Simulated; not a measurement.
# Relaxation around Ge on the Sc site in LaScO₃

Ge on the Sc site in LaScO₃, a crystal with space group Pnma: charge state +1, in a supercell of 80 atoms. The atoms were relaxed with PBEsol.

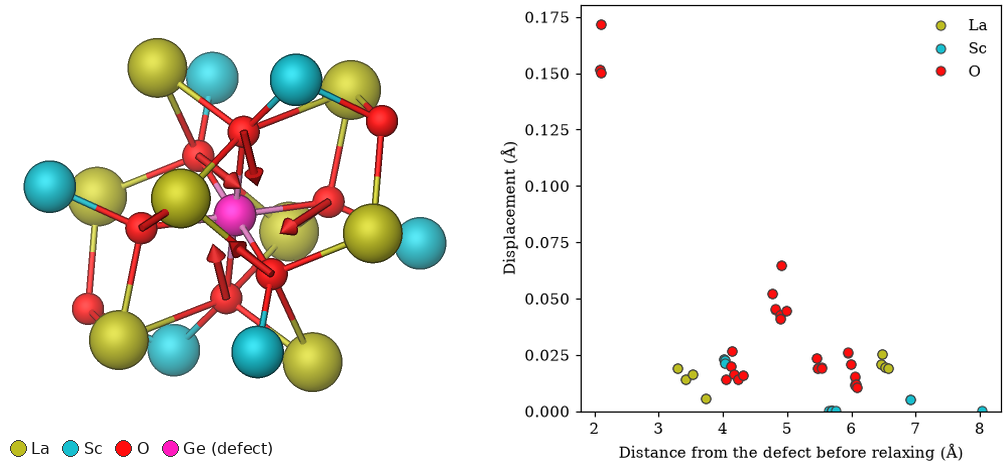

Left: the surroundings of the defect before relaxing, with arrows 9 times as long as the displacements. Right: how far each other atom moves.

The nearest neighbours of the Ge atom are six O. Their distance from it shrinks from 2.09 to 1.95 Å on average. The largest displacement of another atom is 0.17 Å; beyond 5.6 Å, half the shortest distance between a defect and its periodic image, no atom moves by more than 0.03 Å.

Measured cost: 59 s on 4 threads of Arm Neoverse V2, shared host (relaxation of atoms, PBEsol, La16Sc15GeO48, 80 atoms, charge +1, k-mesh 1×1×1, cutoff 420 eV).
